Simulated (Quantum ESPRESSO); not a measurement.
# Magnetic state of SrCo2As2 from several starts

Does SrCo2As2 prefer parallel or opposed moments, or none?

Method: PBE; plane waves with GBRV 1.5 PBE potentials, no spin-orbit coupling, in Quantum ESPRESSO 7.5.

### 1. The starting structure

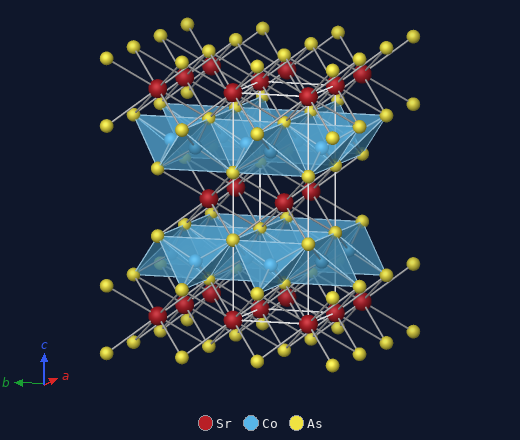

The cell as given, from a free direction (strontium red, cobalt blue, arsenic yellow). 2×2×1 cells are drawn. This picture shows the conventional cell, with its axes. Some periodic images of atoms are drawn too.

The cell comes from Materials Project 2023-11-01, a database of computed structures, and need not be the stable phase.

### 2. Start 1: ferro ++

The signs are those of the starting moments on the seeded atoms, the atoms that are given a moment.

pw.in

```
&CONTROL
  calculation = 'scf'
  prefix = 'pwscf'
  outdir = './tmp'
  pseudo_dir = './pseudo'
  disk_io = 'nowf'
/
&SYSTEM
  ibrav = 0
  celldm(1) = 8
  nat = 5
  ntyp = 3
  ecutwfc = 40
  ecutrho = 280
  nbnd = 39
  occupations = 'smearing'
  smearing = 'fd'
  degauss = 0.00367493
  nspin = 2
  starting_magnetization(1) = 0
  starting_magnetization(2) = 0.1176
  starting_magnetization(3) = 0
/
&ELECTRONS
  conv_thr = 1d-08
  electron_maxstep = 150
  mixing_beta = 0.3
/
ATOMIC_SPECIES
Sr     87.6200 sr_pbe_v1.uspp.F.UPF
Co     58.9332 co_pbe_v1.2.uspp.F.UPF
As     74.9216 as_pbe_v1.uspp.F.UPF
CELL_PARAMETERS alat
  -0.4702482591330    0.4702482591330    1.3521848313658
   0.4702482591330   -0.4702482591330    1.3521848313658
   0.4702482591330    0.4702482591330   -1.3521848313658
ATOMIC_POSITIONS crystal
Sr      0.0000000000    0.0000000000    0.0000000000
Co      0.7500000000    0.2500000000    0.5000000000
Co      0.2500000000    0.7500000000    0.5000000000
As      0.3513547100    0.3513547100    0.0000000000
As      0.6486452900    0.6486452900    0.0000000000
K_POINTS automatic
12 12 12 0 0 0
```

Launch:

```bash
> OMP_NUM_THREADS=1 mpirun -n 4 pw.x -nk 4 -in pw.in > pw.out
```

The log of the run:

```text
Program PWSCF v.7.5 starts

     Message from routine setup:
     using ibrav=0 with symmetry is DISCOURAGED, use correct ibrav instead

     K-points division:     npool     =       4
     Subspace diagonalization in iterative solution of the eigenvalue problem:

     G-vector sticks info
     --------------------
     sticks:   dense  smooth     PW     G-vecs:    dense   smooth      PW
     Sum        2573    1471    525                48449    20951    4441

     Using Slab Decomposition

     bravais-lattice index     =            0
     lattice parameter (alat)  =       8.0000  a.u.
     unit-cell volume          =     612.3792 (a.u.)^3
     number of atoms/cell      =            5
     number of atomic types    =            3
     number of electrons       =        54.00
     number of Kohn-Sham states=           39
     kinetic-energy cutoff     =      40.0000  Ry
     charge density cutoff     =     280.0000  Ry
     scf convergence threshold =      1.0E-08
     mixing beta               =       0.3000
     number of iterations used =            8  plain     mixing
     Exchange-correlation= SLA  PW   PBE  PBE
                           (   1   4   3   4   0   0   0)

     celldm(1)=   8.000000  celldm(2)=   0.000000  celldm(3)=   0.000000
     celldm(4)=   0.000000  celldm(5)=   0.000000  celldm(6)=   0.000000

     crystal axes: (cart. coord. in units of alat)
               a(1) = (  -0.470248   0.470248   1.352185 )
               a(2) = (   0.470248  -0.470248   1.352185 )
               a(3) = (   0.470248   0.470248  -1.352185 )

     reciprocal axes: (cart. coord. in units 2 pi/alat)
               b(1) = ( -0.000000  1.063268  0.369772 )
               b(2) = (  1.063268 -0.000000  0.369772 )
               b(3) = (  1.063268  1.063268  0.000000 )

     PseudoPot. # 1 for Sr read from file:
     sr_pbe_v1.uspp.F.UPF
     Pseudo is Ultrasoft + core correction, Zval = 10.0
     Generated by new atomic code, or converted to UPF format
     Using radial grid of  883 points,  6 beta functions with:
                l(1) =   0
                l(2) =   0
                l(3) =   1
                l(4) =   1
                l(5) =   2
                l(6) =   2
     Q(r) pseudized with  6 coefficients,  rinner =    1.400   1.400   1.400
                                                       1.400   1.400

     PseudoPot. # 2 for Co read from file:
     co_pbe_v1.2.uspp.F.UPF
     Pseudo is Ultrasoft + core correction, Zval = 17.0
     Generated by new atomic code, or converted to UPF format
     Using radial grid of  863 points,  6 beta functions with:
                l(1) =   0
                l(2) =   0
                l(3) =   1
                l(4) =   1
                l(5) =   2
                l(6) =   2
     Q(r) pseudized with  8 coefficients,  rinner =    1.200   1.200   1.200
                                                       1.200   1.200

     PseudoPot. # 3 for As read from file:
     as_pbe_v1.uspp.F.UPF
     Pseudo is Ultrasoft + core correction, Zval =  5.0
     Generated by new atomic code, or converted to UPF format
     Using radial grid of  875 points,  6 beta functions with:
                l(1) =   0
                l(2) =   0
                l(3) =   1
                l(4) =   1
                l(5) =   2
                l(6) =   2
     Q(r) pseudized with  8 coefficients,  rinner =    1.300   1.300   1.300
                                                       1.300   1.300

     atomic species   valence    mass     pseudopotential
     Sr               10.00    87.62000     Sr( 1.00)
     Co               17.00    58.93320     Co( 1.00)
     As                5.00    74.92160     As( 1.00)

     Starting magnetic structure
     atomic species   magnetization
     Sr              0.000
     Co              0.118
     As              0.000

     16 Sym. Ops., with inversion, found

   Cartesian axes

     site n.     atom                  positions (alat units)
         1        Sr     tau(   1) = (   0.0000000   0.0000000   0.0000000  )
         2        Co     tau(   2) = (   0.0000000   0.4702483   0.6760924  )
         3        Co     tau(   3) = (   0.4702483  -0.0000000   0.6760924  )
         4        As     tau(   4) = (   0.0000000  -0.0000000   0.9501930  )
         5        As     tau(   5) = (   0.0000000   0.0000000   1.7541766  )

     number of k points=   163  Fermi-Dirac smearing, width (Ry)=  0.0037

     Number of k-points >= 100: set verbosity='high' to print them.

     Dense  grid:    48449 G-vectors     FFT dimensions: (  72,  72,  72)

     Smooth grid:    20951 G-vectors     FFT dimensions: (  50,  50,  50)

     Check: negative core charge=   -0.000012
     Generating pointlists ...
     new r_m :   0.3205 (alat units)  2.5644 (a.u.) for type    1
     new r_m :   0.2245 (alat units)  1.7962 (a.u.) for type    2
     new r_m :   0.2245 (alat units)  1.7962 (a.u.) for type    3

     Initial potential from superposition of free atoms

     starting charge      51.9658, renormalised to      54.0000

     negative rho (up, down):  3.312E-02 3.312E-02
     Starting wfcs are   47 randomized atomic wfcs

     Self-consistent Calculation

     iteration #  1     ecut=    40.00 Ry     beta= 0.30
     Davidson diagonalization with overlap
     ethr =  1.00E-02,  avg # of iterations =  3.3

     negative rho (up, down):  3.245E-02 3.244E-02

     total energy              =    -740.68635793 Ry
     estimated scf accuracy    <      19.57094849 Ry

     total magnetization       =     2.02 Bohr mag/cell
     absolute magnetization    =     2.75 Bohr mag/cell

     iteration #  2     ecut=    40.00 Ry     beta= 0.30
     Davidson diagonalization with overlap
     ethr =  1.00E-02,  avg # of iterations =  3.0

     negative rho (up, down):  3.220E-02 3.219E-02

     total energy              =    -746.67985671 Ry
     estimated scf accuracy    <      27.43024470 Ry

     total magnetization       =     0.17 Bohr mag/cell
     absolute magnetization    =     0.22 Bohr mag/cell

     iteration #  3     ecut=    40.00 Ry     beta= 0.30
     Davidson diagonalization with overlap
     ethr =  1.00E-02,  avg # of iterations =  2.0

     negative rho (up, down):  3.211E-02 3.211E-02

     total energy              =    -747.16371746 Ry
     estimated scf accuracy    <       3.02227594 Ry

     total magnetization       =     0.81 Bohr mag/cell
     absolute magnetization    =     1.08 Bohr mag/cell

     [... further iterations left out ...]

     iteration # 14     ecut=    40.00 Ry     beta= 0.30
     Davidson diagonalization with overlap
     ethr =  7.32E-09,  avg # of iterations =  2.0

     negative rho (up, down):  3.291E-02 3.292E-02

     total energy              =    -747.87420582 Ry
     estimated scf accuracy    <       0.00000031 Ry

     total magnetization       =     1.17 Bohr mag/cell
     absolute magnetization    =     1.30 Bohr mag/cell

     iteration # 15     ecut=    40.00 Ry     beta= 0.30
     Davidson diagonalization with overlap
     ethr =  5.69E-10,  avg # of iterations =  2.7

     negative rho (up, down):  3.291E-02 3.292E-02

     total energy              =    -747.87420599 Ry
     estimated scf accuracy    <       0.00000008 Ry

     total magnetization       =     1.17 Bohr mag/cell
     absolute magnetization    =     1.29 Bohr mag/cell

     iteration # 16     ecut=    40.00 Ry     beta= 0.30
     Davidson diagonalization with overlap
     ethr =  1.40E-10,  avg # of iterations =  2.2

     negative rho (up, down):  3.291E-02 3.292E-02

     total energy              =    -747.87420601 Ry
     estimated scf accuracy    <       0.00000001 Ry

     total magnetization       =     1.17 Bohr mag/cell
     absolute magnetization    =     1.29 Bohr mag/cell

     iteration # 17     ecut=    40.00 Ry     beta= 0.30
     Davidson diagonalization with overlap
     ethr =  2.68E-11,  avg # of iterations =  2.6

     negative rho (up, down):  3.291E-02 3.292E-02

     Magnetic moment per site  (integrated on atomic sphere of radius R)
     atom   1 (R=0.321)  charge=  8.2877  magn=  0.0134
     atom   2 (R=0.225)  charge= 15.2650  magn=  0.5730
     atom   3 (R=0.225)  charge= 15.2650  magn=  0.5730
     atom   4 (R=0.225)  charge=  2.3838  magn= -0.0030
     atom   5 (R=0.225)  charge=  2.3838  magn= -0.0030

     End of self-consistent calculation

     Number of k-points >= 100: set verbosity='high' to print the bands.

     the Fermi energy is    11.5403 ev

!    total energy              =    -747.87420602 Ry
     estimated scf accuracy    <          1.1E-09 Ry
     smearing contrib. (-TS)   =      -0.00180654 Ry
     internal energy E=F+TS    =    -747.87239948 Ry

     The total energy is F=E-TS. E is the sum of the following terms:
     one-electron contribution =    -570.22109091 Ry
     hartree contribution      =     309.21967292 Ry
     xc contribution           =    -147.11424532 Ry
     ewald contribution        =    -339.75673617 Ry

     total magnetization       =     1.17 Bohr mag/cell
     absolute magnetization    =     1.29 Bohr mag/cell

     convergence has been achieved in  17 iterations

=------------------------------------------------------------------------------=
   JOB DONE.
=------------------------------------------------------------------------------=
```

Elapsed: 9.2 min, on 4 MPI ranks of Arm Neoverse V1, shared host; peak memory 1.2 GiB.

Spin moment in the atom's sphere by atom:

| atom | spin moment in the atom's sphere (μB) |
| --- | --- |
| Sr1 | 0.013 |
| Co2 | 0.573 |
| Co3 | 0.573 |
| As4 | -0.003 |
| As5 | -0.003 |

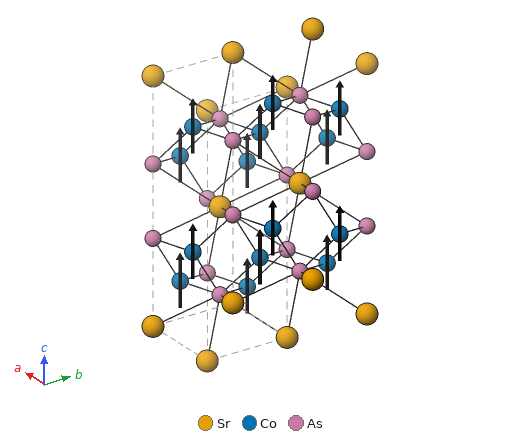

Spin moment in the atom's sphere as arrows, the longest 0.573 μB. Up and down stand for the sign. Arrows give size and sign along the axis of quantisation, drawn up and down the page. 1×2×1 conventional cells are drawn. Some periodic images of atoms are drawn too.

Read from the output:

```
smearing term TS       : 0.02458 eV
magnetization          : 1.169 μB
absolute magnetization : 1.293 μB
final state            : ferromagnetic
```

### 3. Run 2 (antiferro +−)

Changes to pw.in since step 2:

```diff
@@ -11,6 +11,6 @@
   nat = 5
-  ntyp = 3
+  ntyp = 4
   ecutwfc = 40
   ecutrho = 280
-  nbnd = 39
+  nbnd = 37
   occupations = 'smearing'
@@ -21,3 +21,4 @@
   starting_magnetization(2) = 0.1176
-  starting_magnetization(3) = 0
+  starting_magnetization(3) = -0.1176
+  starting_magnetization(4) = 0
 /
@@ -30,3 +31,4 @@
 Sr     87.6200 sr_pbe_v1.uspp.F.UPF
-Co     58.9332 co_pbe_v1.2.uspp.F.UPF
+Co1    58.9332 co_pbe_v1.2.uspp.F.UPF
+Co2    58.9332 co_pbe_v1.2.uspp.F.UPF
 As     74.9216 as_pbe_v1.uspp.F.UPF
@@ -38,4 +40,4 @@
 Sr      0.0000000000    0.0000000000    0.0000000000
-Co      0.7500000000    0.2500000000    0.5000000000
-Co      0.2500000000    0.7500000000    0.5000000000
+Co1     0.7500000000    0.2500000000    0.5000000000
+Co2     0.2500000000    0.7500000000    0.5000000000
 As      0.3513547100    0.3513547100    0.0000000000
```

The log of the run:

```text
[banner, memory and clock lines left out]
Program PWSCF v.7.5 starts

     Message from routine setup:
     using ibrav=0 with symmetry is DISCOURAGED, use correct ibrav instead

     bravais-lattice index     =            0
     lattice parameter (alat)  =       8.0000  a.u.
     unit-cell volume          =     612.3792 (a.u.)^3
     number of atoms/cell      =            5
     number of atomic types    =            4
     number of electrons       =        54.00
     number of Kohn-Sham states=           37
     kinetic-energy cutoff     =      40.0000  Ry
     charge density cutoff     =     280.0000  Ry
     scf convergence threshold =      1.0E-08
     mixing beta               =       0.3000
     number of iterations used =            8  plain     mixing
     Exchange-correlation= SLA  PW   PBE  PBE
                           (   1   4   3   4   0   0   0)

     celldm(1)=   8.000000  celldm(2)=   0.000000  celldm(3)=   0.000000
     celldm(4)=   0.000000  celldm(5)=   0.000000  celldm(6)=   0.000000

     crystal axes: (cart. coord. in units of alat)
               a(1) = (  -0.470248   0.470248   1.352185 )
               a(2) = (   0.470248  -0.470248   1.352185 )
               a(3) = (   0.470248   0.470248  -1.352185 )

     reciprocal axes: (cart. coord. in units 2 pi/alat)
               b(1) = ( -0.000000  1.063268  0.369772 )
               b(2) = (  1.063268 -0.000000  0.369772 )
               b(3) = (  1.063268  1.063268  0.000000 )

     PseudoPot. # 1 for Sr read from file:
     sr_pbe_v1.uspp.F.UPF
     Pseudo is Ultrasoft + core correction, Zval = 10.0

     PseudoPot. # 2 for Co read from file:
     co_pbe_v1.2.uspp.F.UPF
     Pseudo is Ultrasoft + core correction, Zval = 17.0

     PseudoPot. # 3 for Co read from file:
     co_pbe_v1.2.uspp.F.UPF
     Pseudo is Ultrasoft + core correction, Zval = 17.0

     PseudoPot. # 4 for As read from file:
     as_pbe_v1.uspp.F.UPF
     Pseudo is Ultrasoft + core correction, Zval =  5.0

     atomic species   valence    mass     pseudopotential
     Sr               10.00    87.62000     Sr( 1.00)
     Co1              17.00    58.93320     Co( 1.00)
     Co2              17.00    58.93320     Co( 1.00)
     As                5.00    74.92160     As( 1.00)

     Starting magnetic structure
     atomic species   magnetization
     Sr              0.000
     Co1             0.118
     Co2            -0.118
     As              0.000

      8 Sym. Ops. (no inversion) found

   Cartesian axes

     site n.     atom                  positions (alat units)
         1        Sr     tau(   1) = (   0.0000000   0.0000000   0.0000000  )
         2        Co1    tau(   2) = (   0.0000000   0.4702483   0.6760924  )
         3        Co2    tau(   3) = (   0.4702483  -0.0000000   0.6760924  )
         4        As     tau(   4) = (   0.0000000  -0.0000000   0.9501930  )
         5        As     tau(   5) = (   0.0000000   0.0000000   1.7541766  )

     number of k points=   163  Fermi-Dirac smearing, width (Ry)=  0.0037

     Number of k-points >= 100: set verbosity='high' to print them.

     Dense  grid:    48449 G-vectors     FFT dimensions: (  72,  72,  72)

     Smooth grid:    20951 G-vectors     FFT dimensions: (  50,  50,  50)

     Check: negative core charge=   -0.000012
     Generating pointlists ...
     new r_m :   0.3205 (alat units)  2.5644 (a.u.) for type    1
     new r_m :   0.2245 (alat units)  1.7962 (a.u.) for type    2
     new r_m :   0.2245 (alat units)  1.7962 (a.u.) for type    3
     new r_m :   0.2245 (alat units)  1.7962 (a.u.) for type    4

     Initial potential from superposition of free atoms

     starting charge      51.9658, renormalised to      54.0000

     negative rho (up, down):  3.312E-02 3.312E-02
     Starting wfcs are   47 randomized atomic wfcs

     Self-consistent Calculation

     iteration #  1     ecut=    40.00 Ry     beta= 0.30
     Davidson diagonalization with overlap
     ethr =  1.00E-02,  avg # of iterations =  3.1

     negative rho (up, down):  3.243E-02 3.243E-02

     total energy              =    -741.15179911 Ry
     estimated scf accuracy    <      18.55405085 Ry

     total magnetization       =     0.00 Bohr mag/cell
     absolute magnetization    =     2.87 Bohr mag/cell

     iteration #  2     ecut=    40.00 Ry     beta= 0.30
     Davidson diagonalization with overlap
     ethr =  1.00E-02,  avg # of iterations =  3.0

     negative rho (up, down):  3.220E-02 3.220E-02

     total energy              =    -746.61507230 Ry
     estimated scf accuracy    <      26.32429980 Ry

     total magnetization       =    -0.00 Bohr mag/cell
     absolute magnetization    =     0.23 Bohr mag/cell

     [... further iterations left out ...]

     iteration # 24     ecut=    40.00 Ry     beta= 0.30
     Davidson diagonalization with overlap
     ethr =  2.20E-10,  avg # of iterations =  3.0

     negative rho (up, down):  3.292E-02 3.292E-02

     total energy              =    -747.86969841 Ry
     estimated scf accuracy    <       0.00000003 Ry

     total magnetization       =    -0.00 Bohr mag/cell
     absolute magnetization    =     0.00 Bohr mag/cell

     iteration # 25     ecut=    40.00 Ry     beta= 0.30
     Davidson diagonalization with overlap
     ethr =  4.93E-11,  avg # of iterations =  3.8

     negative rho (up, down):  3.292E-02 3.292E-02

     Magnetic moment per site  (integrated on atomic sphere of radius R)
     atom   1 (R=0.321)  charge=  8.2874  magn=  0.0000
     atom   2 (R=0.225)  charge= 15.2688  magn= -0.0002
     atom   3 (R=0.225)  charge= 15.2688  magn=  0.0001
     atom   4 (R=0.225)  charge=  2.3822  magn= -0.0000
     atom   5 (R=0.225)  charge=  2.3822  magn= -0.0000

     End of self-consistent calculation

     Number of k-points >= 100: set verbosity='high' to print the bands.

     the Fermi energy is    11.5709 ev

!    total energy              =    -747.86969842 Ry
     estimated scf accuracy    <          2.3E-09 Ry
     smearing contrib. (-TS)   =      -0.00404703 Ry
     internal energy E=F+TS    =    -747.86565139 Ry

     The total energy is F=E-TS. E is the sum of the following terms:
     one-electron contribution =    -570.28320953 Ry
     hartree contribution      =     309.27161329 Ry
     xc contribution           =    -147.09731898 Ry
     ewald contribution        =    -339.75673617 Ry

     total magnetization       =    -0.00 Bohr mag/cell
     absolute magnetization    =     0.00 Bohr mag/cell

     convergence has been achieved in  25 iterations
```

It took 12 min on 4 MPI ranks; peak memory 1.2 GiB; 48 min of CPU time.

Spin moment in the atom's sphere by atom:

| atom | spin moment in the atom's sphere (μB) |
| --- | --- |
| Sr1 | 0.0000 |
| Co2 | -0.0002 |
| Co3 | 0.0001 |
| As4 | 0.0000 |
| As5 | 0.0000 |

Numbers from this step:

```
smearing term TS       : 0.05506 eV
magnetization          : 0 μB
absolute magnetization : 0 μB
final state            : non-magnetic
```

(Part 1 of 2 ends here.)

[Logs and program files are shortened in this print: banners, set-up blocks, solver, clock and traceback lines can be left out without a mark of their own.]

[Logs are printed without paths, hosts, clocks, repeated set-up lines and the standing remarks that a program may print on its own settings, such as how far it seeks lower states.]

[Hosts, paths, dates, database ids (printed as entryN), source tags and the programs' standing remarks are cut or masked in the printed files.]

[Where a cell is said to come from a database of computed structures, the database is the Materials Project.]
